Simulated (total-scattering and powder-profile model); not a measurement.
# G(r) of FeSi₂ with X-rays and with neutrons

FeSi₂, orthorhombic, space group Cmce (No. 64), a = 9.863 Å, b = 7.791 Å and c = 7.833 Å. Both functions were computed from this structure, cut at Q = 20 Å⁻¹.

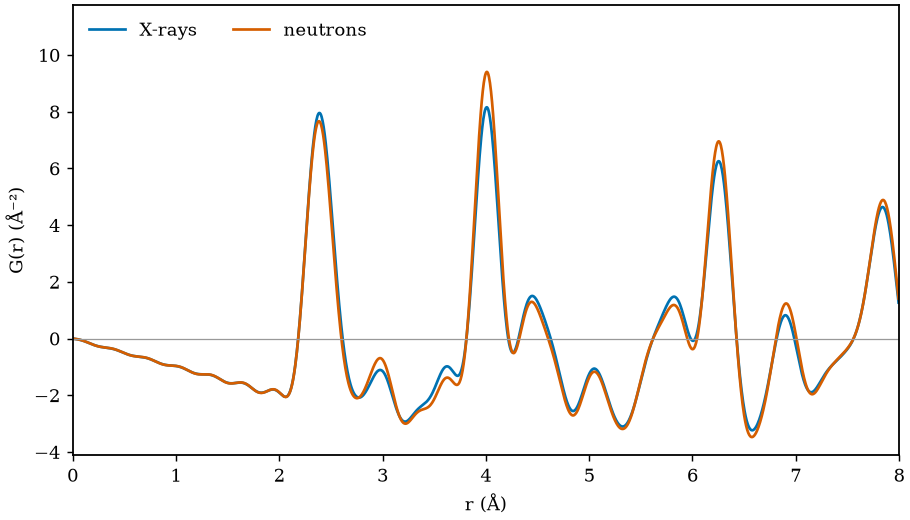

Every pair of atoms contributes at the same distance to both curves, but not with the same weight, since it counts by the product of what both atoms scatter. Fe–Fe pairs, nearest at 2.97 Å, have a weight of 2.09 with X-rays and 2.55 with neutrons (1 would be a pair of average scatterers). X-rays weigh atoms by their electrons (Fe 26 and Si 14), neutrons by nuclear scattering lengths (Fe 9.4 fm and Si 4.1 fm).
